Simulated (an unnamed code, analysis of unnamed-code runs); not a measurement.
# The vacancy V_Cl (F centre) in NaCl (Fm-3m) at charge 0, part 2 of 2

How does the lattice of NaCl (Fm-3m) respond to V_Cl (F centre) at charge 0, and which states lie at the filling edge? The model is a cell of 54 host atoms with 1 Cl taken out.

unnamed code; plane-wave PAW DFT, PBEsol; relaxation and single points of a defect supercell.

So far: Starting point; Relaxing the atoms, PBEsol.

## Step 3: Levels and charges at this geometry

Level of this step: plane-wave PAW DFT, PBEsol; single point of a neutral defect supercell on the structure relaxed with PBEsol (unnamed code).

This run also reports how far each state near the gap is spread, and the spin density at the nuclei.

The input, q0_M1.point/input.yaml:

```yaml
crystal:
  checkpoint: "../q0_M1.relax_smeared.run"
  host: checkpoint
basis:
  ecutwfc: 420
  xc_grid: 2
hamiltonian:
  xc: pbesol
kpoints:
  mp_grid: { grid: [1, 1, 1] }
magnetization:
  spin_polarized: true
  initial_magnetization: 1
  spin_locking: { lock_magnetization: hard }
scf:
  occupations: { method: fermi_dirac, width: 0.01 }
  max_iter: 100
output:
  forces: true
  eigenvalues: true
  charged_corrections:
    epsilon: 2.57
    static_epsilon: 6.01
    defect_position: [0.5, 0.5, 0.5]
  eigenstates: { localisation: true }
  populations: true
  efg: {}
  band_densities: [{ bands: [v1, v1] }, { bands: [c1, c1] }]
  write_density: true
  write_potential: true
  volumetric_format: npy
checkpoint:
  read: "../q0_M1.relax_smeared.run"
  write: "../q0_M1.point.run"
  compress: false
  write_wavefunctions: false
  write_every: 100000
```

Launch:

```sh
dft run input.yaml --threads 4 --pin off --max-ram 7536MiB --backend cpu --events-out ev --progress --plain --runs-dir out
```

Numbers of over 12 decimals in the logs are rounded to 6 here.

The log of the run:

```text
[...]
crystal.checkpoint: the structure is that of <dir>, a `relax` run, at its step 4: its result, under pbesol at a charge of 0 e; 53 atoms read, 0 with a starting moment; crystal.structure_sha256 for this input is
[...]
Crystal: 53 atoms, lattice volume = 1185.408 Å³
Basis set: ecut = 420 eV, 23289 PW (Γ), exchange–correlation on 160×160×160 points (8 copies of the dense FFT grid, shifted against one another)
Bands: 266, of which v1, the nominal top of the filled ones, is band 213 counted from 1 (212 counted from 0)
Symmetry: 1 space group operations
[...]
k-points: 1
[...]
Starting moments: Σ|m| = 1 μB on 53 of 53 sites; this step starts from the density that it was given
[...]
SCF iter   1: F=—  HF=-67522.232335 eV  |F-HF|=—  |Δ(HF+E_count)|=         —  Δρ=9.07e-7 (↑8.89e-7 ↓9.07e-7)  dr2=3.96e-8  dr2_m=5.09e-11  M=1.000 μB ∫|m|=1.032 μB  β_m=0.30  ethr=2.96e-11  ⟨swp⟩=3.5  Hψ=1273  notcnv=0
[...]
SCF iter   2: F=-67522.232335 eV  HF=-67522.232335 eV  |F-HF|=2.12e-8  |Δ(HF+E_count)|=   1.32e-8  Δρ=6.71e-7 (↑6.58e-7 ↓6.71e-7)  dr2=2.39e-8  dr2_m=3.19e-11  M=1.000 μB ∫|m|=1.032 μB  ethr=9.32e-12  ⟨swp⟩=6.0  Hψ=2196  notcnv=0
SCF 1 converged in 2 iterations: F = -67522.232335 eV  dr2 = 2.39e-8
[...]
SCF converged after 2 iterations
Magnetization: 1.0000 μB (213.0000 up, 212.0000 down)
Absolute magnetization: 1.0345 μB (∫|ρ↑−ρ↓|, with the PAW one-centre terms)
[...]
Per-site moments (μB) at R_I (Å): [(0.000821663, 1.151720), (0.000337404, 1.154549), (0.00192242, 1.153994), [... 50 left out ...]
Free energy (F): -67522.232335 eV
[...]
Internal energy: -67522.232335 eV  (E = F + TS)
E sigma→0 (E₀):  -67522.232335 eV
Fermi energy:    5.326750 (↑ 5.739447, ↓ 3.363282) eV
[...]
--- Forces (eV/Å), atoms counted from 1 ---
  atom   1  Na     0.00083981     0.00088415     0.00217085
  atom   2  Cl    -0.00021780    -0.00037338     0.00001320
  [... 19 atoms left out ...]
  atom  22  Cl     0.00044581    -0.00073264    -0.00110996
  [... 5 atoms left out ...]
  atom  28  Na    -0.00070893     0.00080985    -0.00009693
  [... 3 atoms left out ...]
  atom  32  Na    -0.00083494     0.00028718    -0.00011387
  [... 1 atom left out ...]
  atom  34  Na    -0.00302336    -0.00036794     0.00025210
  [... 4 atoms left out ...]
  atom  39  Cl     0.00036876    -0.00021261     0.00251348
  [... 3 atoms left out ...]
  atom  43  Cl     0.00019988    -0.00154379    -0.00064477
  atom  44  Na     0.00118387     0.00112632    -0.00131356
  atom  45  Cl     0.00052307     0.00096945    -0.00023185
  atom  46  Na    -0.00030251     0.00123730    -0.00056737
  [... 3 atoms left out ...]
  atom  50  Na    -0.00050823    -0.00013679     0.00172604
  [... 3 atoms left out ...]
  max |Σ_I F_I| component: 5.54e-5 eV/Å
--- PAW observables at the nuclei: V_zz in 10²¹ V/m², potentials from the cell's mean, atoms counted from 1 ---
  [... 42 lines on atoms farther from the defect left out ...]
  atom  22  Cl V_zz =    +0.678948   η = 0.1860   by run symmetry: allowed
            electrostatic potential = -1772.456279 V   contact ρ = 24015.877730 e/Å³   contact ρ_s (e/Å³): all electrons +0.452176, valence +0.447121
  [... 10 lines on atoms farther from the defect left out ...]
  atom  28  Na V_zz =    +0.369402   η = 0.0107   by run symmetry: allowed
[...]
atom  32  Na V_zz =    +0.370201   η = 0.0007   by run symmetry: allowed
[...]
atom  34  Na V_zz =    +0.366942   η = 0.0184   by run symmetry: allowed
[...]
atom  39  Cl V_zz =    +0.675729   η = 0.1930   by run symmetry: allowed
[...]
atom  43  Cl V_zz =    +0.675693   η = 0.1866   by run symmetry: allowed
[...]
atom  44  Na V_zz =    +0.369647   η = 0.0047   by run symmetry: allowed
[...]
atom  45  Cl V_zz =    +0.679143   η = 0.1776   by run symmetry: allowed
[...]
atom  46  Na V_zz =    +0.369955   η = 0.0059   by run symmetry: allowed
[...]
atom  50  Na V_zz =    +0.372344   η = 0.0090   by run symmetry: allowed
[...]
--- Band table (eV) ---
[...]
--- Löwdin populations: 53 sites ---
  site symbol       q [e]    m [muB]
     0     Na      8.3116     0.0018
     1     Cl      7.6528     0.0007
  [... 19 atoms left out ...]
    21     Cl      7.6546     0.0093
  [... 5 atoms left out ...]
    27     Na      8.3812     0.1044
  [... 3 atoms left out ...]
    31     Na      8.3811     0.1042
  [... 1 atom left out ...]
    33     Na      8.3809     0.1040
  [... 4 atoms left out ...]
    38     Cl      7.6546     0.0093
  [... 3 atoms left out ...]
    42     Cl      7.6546     0.0093
    43     Na      8.3810     0.1041
    44     Cl      7.6546     0.0093
    45     Na      8.3813     0.1046
  [... 3 atoms left out ...]
    49     Na      8.3813     0.1045
  [... 3 atoms left out ...]
  spilling = 0.002713 (of n_electrons = 425.000000)
--- Band densities, each state counted as filled ---
  window                                       electrons  max residual (eV)  cut levels
  bands: [v1, v1]                    1.000000 + 1.000000             2.5e-4           0
  bands: [c1, c1]                    1.000000 + 1.000000             2.8e-4           0
```

The job ended after 14 s (4 threads of Intel Xeon Platinum 8375C at 2.90GHz (Ice Lake), shared host; peak memory 1.9 GiB).

States next to the filling edge at the first k-point, on the run's own zero (eigenstates.tsv). The participation number counts the atoms that a state is spread over, of 53; bands count from 0.

| spin | band | energy (eV) | occupation | participation | largest share on | share |
| --- | --- | --- | --- | --- | --- | --- |
| down | 206 | 0.866 | 1.00 | 14.5 | Cl53 | 0.14 |
| down | 207 | 0.867 | 1.00 | 15.4 | Cl51 | 0.11 |
| down | 208 | 0.867 | 1.00 | 14.8 | Cl35 | 0.12 |
| down | 209 | 1.052 | 1.00 | 27.3 | Cl6 | 0.05 |
| down | 210 | 1.052 | 1.00 | 27.3 | Cl6 | 0.05 |
| down | 211 | 1.052 | 1.00 | 27.5 | Cl14 | 0.05 |
| down | 212 | 5.663 | 0.00 | 24.3 | Na46 | 0.08 |
| down | 213 | 6.815 | 0.00 | 32.5 | Na46 | 0.06 |
| down | 214 | 7.843 | 0.00 | 35.2 | Na44 | 0.06 |
| down | 215 | 7.843 | 0.00 | 36.3 | Na28 | 0.05 |
| down | 216 | 7.843 | 0.00 | 35.2 | Na32 | 0.06 |
| up | 207 | 0.865 | 1.00 | 15.2 | Cl51 | 0.11 |
| up | 208 | 0.865 | 1.00 | 14.7 | Cl35 | 0.12 |
| up | 209 | 1.050 | 1.00 | 27.2 | Cl6 | 0.05 |
| up | 210 | 1.050 | 1.00 | 27.1 | Cl6 | 0.05 |
| up | 211 | 1.050 | 1.00 | 27.4 | Cl14 | 0.05 |
| up | 212 | 4.990 | 1.00 | 12.0 | Na46 | 0.12 |
| up | 213 | 6.489 | 0.00 | 49.2 | Na46 | 0.03 |
| up | 214 | 7.675 | 0.00 | 22.9 | Na44 | 0.10 |
| up | 215 | 7.675 | 0.00 | 23.5 | Na32 | 0.08 |
| up | 216 | 7.676 | 0.00 | 24.8 | Na46 | 0.08 |
| up | 217 | 7.980 | 0.00 | 37.7 | Cl4 | 0.04 |

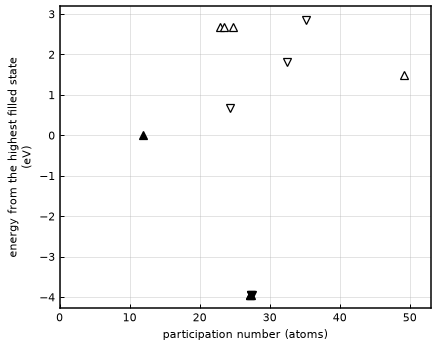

States next to the filling edge at the first k-point: energy against spread. Filled marks are occupied, open marks empty; triangles up and down are the spins.

Under PBEsol at the zone centre alone, the highest filled state is spin up, spread over 12 of 53 atoms, and the lowest empty one, 0.67 eV above it, is spin down, spread over 24 of 53 atoms.

Valence electrons by atom (Löwdin), nearest atoms first, with the excess over far atoms of the same element, which can also hold differences between inequivalent host sites (the log counts sites from 0):

| atom | distance from the centre (Å) | electrons | excess |
| --- | --- | --- | --- |
| Na46 | 2.82 | 8.381 | 0.071 |
| Na50 | 2.83 | 8.381 | 0.071 |
| Na44 | 2.83 | 8.381 | 0.070 |
| Na28 | 2.83 | 8.381 | 0.071 |
| Na32 | 2.84 | 8.381 | 0.071 |
| Na34 | 2.84 | 8.381 | 0.070 |
| Cl45 | 3.95 | 7.655 | 0.001 |
| Cl39 | 3.95 | 7.655 | 0.001 |

The atoms' spheres hold 0.18 of the 1 μB, none over 0.02 μB.

Isotropic hyperfine couplings from the contact spin densities (Fermi contact term with core polarisation, no dipolar part), the largest:

| atom | isotope | distance from the centre (Å) | contact spin density (e/Å³) | A (MHz) |
| --- | --- | --- | --- | --- |
| Na46 | 23Na | 2.82 | 0.407 | 71.4 |
| Na50 | 23Na | 2.83 | 0.407 | 71.4 |
| Na28 | 23Na | 2.83 | 0.406 | 71.2 |
| Na32 | 23Na | 2.84 | 0.405 | 71.0 |
| Na44 | 23Na | 2.83 | 0.405 | 71.0 |
| Na34 | 23Na | 2.84 | 0.404 | 70.8 |
| Cl45 | 35Cl | 3.95 | 0.452 | 29.4 |
| Cl22 | 35Cl | 3.95 | 0.452 | 29.4 |
| Cl29 | 35Cl | 3.95 | 0.452 | 29.4 |
| Cl26 | 35Cl | 3.95 | 0.452 | 29.4 |

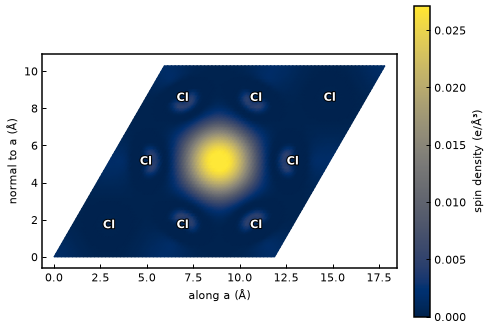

Spin density in the ac plane at fractional y = 0.500, through the centre, with atoms of Cl within 0.45 Å of it.

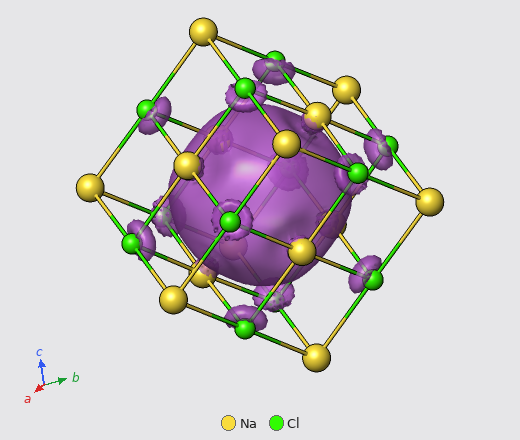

Surface of spin density = 0.0031 e/Å³, which holds about 70 % of the integral of its size. Atoms within 5.5 Å of the centre are drawn.

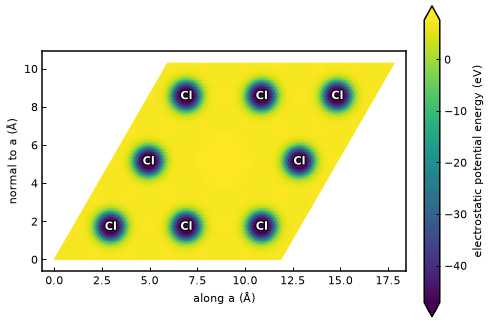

Electrostatic potential energy in the ac plane at fractional y = 0.500, through the centre, with atoms of Cl within 0.45 Å of it. With pseudopotentials it is smooth inside the atoms' cores, unlike the true potential.

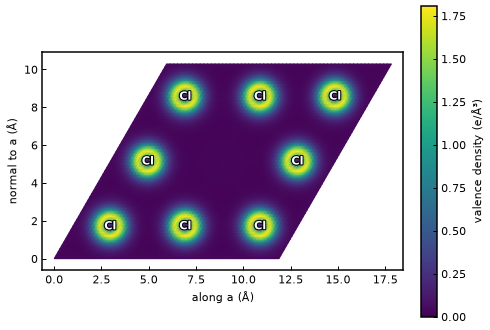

Valence density in the ac plane at fractional y = 0.500, through the centre, with atoms of Cl within 0.45 Å of it. It is the smooth field of the valence electrons, not physical close to the nuclei.

From the caveats of place-levels on the PBEsol run of this state at the zone centre alone, each cut to its opening words:

- charge 0 (1 μB): its only k-point is the zone centre, where a defect's energies can be off by tenths of an eV or more
- charge 0 (1 μB): flagged: stability check not made

## Step 4: What came out

* charge: 0
* total moment: 1.00 μB, locked in the input
* energy gained in the first finished relaxation of this state as set up: 0.15 eV, from the randomly displaced start
* largest displacement from the ideal sites: 0.03 Å
* atoms nearest to the centre: Na 2.82, Na 2.83, Na 2.83, Na 2.83, Na 2.84, Na 2.84 Å
* highest filled state at the first k-point: spin up, spread over 12 of 53 atoms
* lowest empty state at the first k-point: 0.67 eV above it, spin down, spread over 24 of 53 atoms
* largest contact hyperfine coupling: 71 MHz (23Na, Na46)

What this shows: At charge 0 the cell relaxes by 0.15 eV from its start (a figure that depends in part on that start) in its first finished relaxation; after the last one (PBEsol) atoms stand up to 0.03 Å from the ideal sites; at the first k-point the highest filled state is spread over 12 of 53 atoms and the lowest empty one lies 0.67 eV above it. place-levels (PBEsol) holds charge 0 at 1 μB. The energy fell by 0.152 eV from the randomly displaced start; against the sites as typed, Na34 ends farthest off, by 0.03 Å, once the mean shift is taken out. What this leaves open: sampling at the zone centre alone can move energies of charged and open-shell states by tenths of an eV or more in cells of this size; PBEsol makes the gap too small and tends to spread out bound carriers.

[Logs are printed without paths, hosts, clocks, repeated set-up lines and the standing remarks that a program may print on its own settings, such as how far it seeks lower states.]

[Hosts, paths, dates, database ids (printed as entryN), source tags and the programs' standing remarks are cut or masked in the printed files.]

[A defect's name tells the site on which it was built; relaxed atoms can leave that site.]

[For some hosts the program warned that the k-mesh of the response run may be too coarse for force constants and the static dielectric constant; such warnings are not shown here.]
